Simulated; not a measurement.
Single-point calculation, with input and output: C2H7GaOSi

System: C2H7GaOSi.
Method: RKS SPW92 (LDA)/def2-TZVPP.

The geometry comes from this level: PBE0-D4/def2-TZVP.

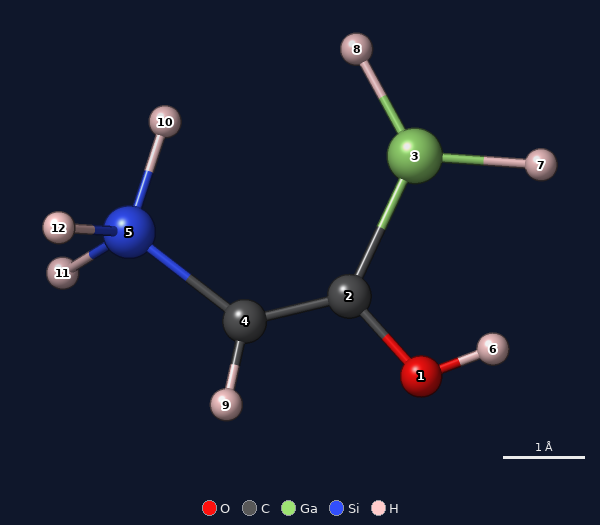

Figure 1. The input geometry (ball-and-stick view, seen at a tilt; atoms are numbered from 1 in the order of the input). Sticks mark near contacts.

Key numbers:

- outcome: converged
- total energy: −64342.1110 eV
- SCF solution under orbital rotations: stable
- HOMO: −6.03 eV
- LUMO: −3.21 eV
- hardware: 4 threads of INTEL XEON PLATINUM @ 2.10GHz, 23 GiB of memory available, shared host
- wall time: 1.5 s (CPU time 4.6 s)
- peak memory: 0.43 GiB

The input:
```yaml
crystal:
  periodic: [false, false, false]
  atoms:
    - {symbol: O, position_ang: [-0.748062, 1.332441, 1.778013]}
    - {symbol: C, position_ang: [-0.227735, 0.550001, 0.783736]}
    - {symbol: Ga, position_ang: [1.658293, 0.025086, 1.050809]}
    - {symbol: C, position_ang: [-1.038055, 0.233480, -0.240111]}
    - {symbol: Si, position_ang: [-0.640363, -0.794127, -1.720662]}
    - {symbol: H, position_ang: [-0.078637, 1.490866, 2.450605]}
    - {symbol: H, position_ang: [2.204481, 0.634064, 2.404178]}
    - {symbol: H, position_ang: [2.541351, -0.851222, 0.118247]}
    - {symbol: H, position_ang: [-2.052852, 0.636178, -0.181646]}
    - {symbol: H, position_ang: [0.763590, -1.277036, -1.673975]}
    - {symbol: H, position_ang: [-1.548187, -1.971994, -1.798779]}
    - {symbol: H, position_ang: [-0.833824, -0.007747, -2.970414]}
basis:
  gaussian: {orbitals: def2-TZVPP}
hamiltonian: {xc: lda}
output: {orbitals: {seedname: orbitals}}
```

Launched with:
```bash
dft run in.yaml --threads 4 --pin off --events-out ev --progress --plain --max-ram 10444MiB
```

The program's output:
```
Functional definition: SPW92
  name "SPW92"
  cite "Dirac, Proc. Camb. Phil. Soc. 26, 376 (1930) doi:10.1017/S0305004100016108"
  cite "Slater, Phys. Rev. 81, 385 (1951) doi:10.1103/PhysRev.81.385"
  cite "Perdew & Wang, Phys. Rev. B 45, 13244 (1992) doi:10.1103/PhysRevB.45.13244"
  exchange = slater_x
  correlation = pw_c
1580 factors; their error is unknown
mean field evaluation 1: about -64328.6319 eV, gradient 8.3e1 eV
mean field evaluation 2: about -64249.9931 eV, gradient 1.8e2 eV
mean field evaluation 4: about -64340.6806 eV, gradient 2.5e1 eV
mean field evaluation 8: about -64342.1454 eV, gradient 2.4e-1 eV
mean field evaluation 16: about -64342.1109 eV, gradient 3.0e-4 eV
mean field -64342.11092767 eV, -2364.5289639427 hartree, gradient 4.1e-5 eV, S^2 0.000000; 0 other end points of the search recorded, 0 dependent functions left out
reference -64342.11097402 eV, -2364.5289656461 hartree; 36, 36 occupied and 245, 245 virtual orbitals, 1580 factors
Total energy: -64342.11097402 eV, -2364.5289656461 hartree
```

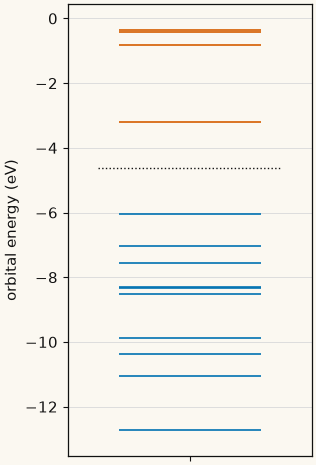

Figure 2. Orbital energies near the frontier; the dotted line parts filled from empty levels, and levels within 0.02 eV of each other stand side by side. Highest filled −6.03 eV, lowest empty −3.21 eV, 2.82 eV apart.

Hardware: 4 threads of Intel Xeon Platinum 8581C. The machine was shared with other jobs. The program was a development build.
